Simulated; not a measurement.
```cif
data_structure
_symmetry_space_group_name_H-M 'P 1'
_symmetry_Int_Tables_number 1
_cell_length_a 2.9152
_cell_length_b 2.9152
_cell_length_c 2.9152
_cell_angle_alpha 90.000
_cell_angle_beta 90.000
_cell_angle_gamma 90.000
_cell_volume 24.78
loop_
_atom_site_label
_atom_site_type_symbol
_atom_site_fract_x
_atom_site_fract_y
_atom_site_fract_z
_atom_site_occupancy
Fe1 Fe 0.00000 0.00000 0.00000 1
Ti1 Ti 0.50000 0.50000 0.50000 1
```

Space group Pm-3m; computed pressure about 8 GPa in this cell; the program warned that a starting moment wasn't kept; spin-polarised, but the moments vanished.

These are results of Kohn-Sham DFT of a periodic cell, PBE, built-in PAW, not measurements.

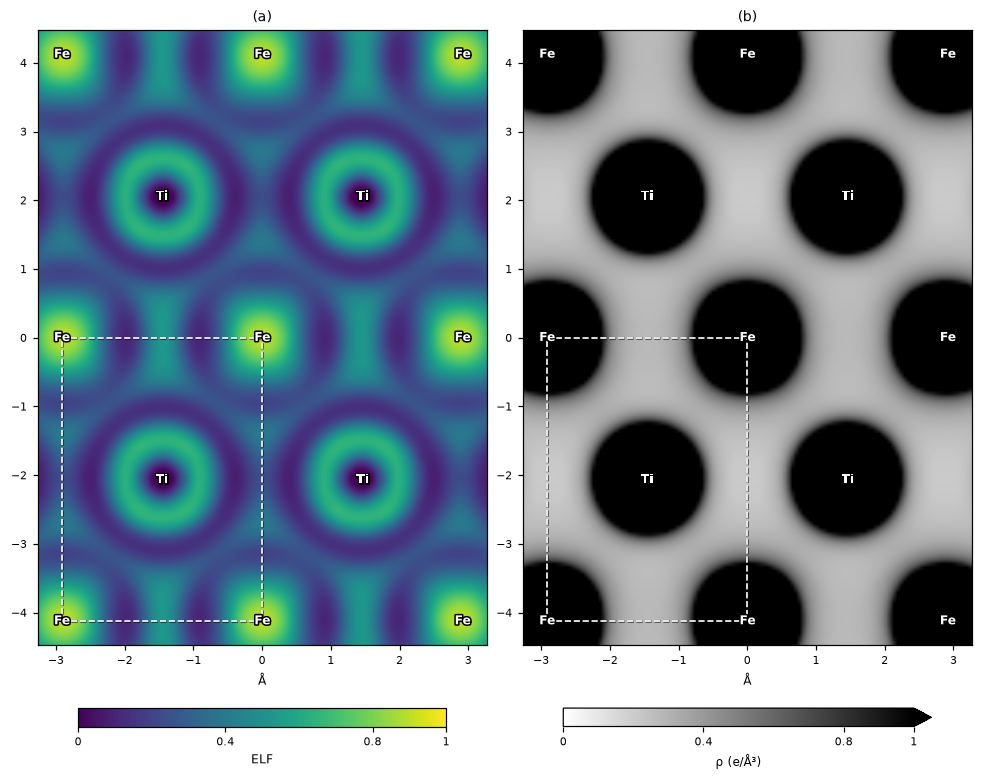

TiFe. (a) electron localisation function; (b) valence pseudo-density on the (011̄) plane of the conventional cell.

Core electrons are frozen (PAW), and the valence fields are smoothed inside the atomic spheres.

> What do the fields say about this system?

The section cuts through Fe and Ti sites.
Ti–Fe (2.52 Å): ρ at the midpoint is about 0.32 e/Å³; the ELF is about 0.25 at the midpoint: no shared electron pair shows on this line.
Between the atoms the lowest density in this plane is 0.21 e/Å³.
The features right at Fe and Ti lie inside the PAW spheres, where the map follows smoothed inner orbitals and isn't to be read closely.

> Does the calculation make it a metal, or give it a gap?

It is gapless in this calculation (a metal or semimetal).

Run time: a run of the PBE single point behind this (2 atoms in its input) took 10 s of wall time on one thread of Intel Xeon at 2.3 GHz, with a peak memory of 0.37 GiB. The command was `dft run input.yaml --threads 1 --pin off --max-ram 3584MiB --backend cpu --events-out ev --progress --plain --runs-dir out`. The host was shared, and the program was a development build.
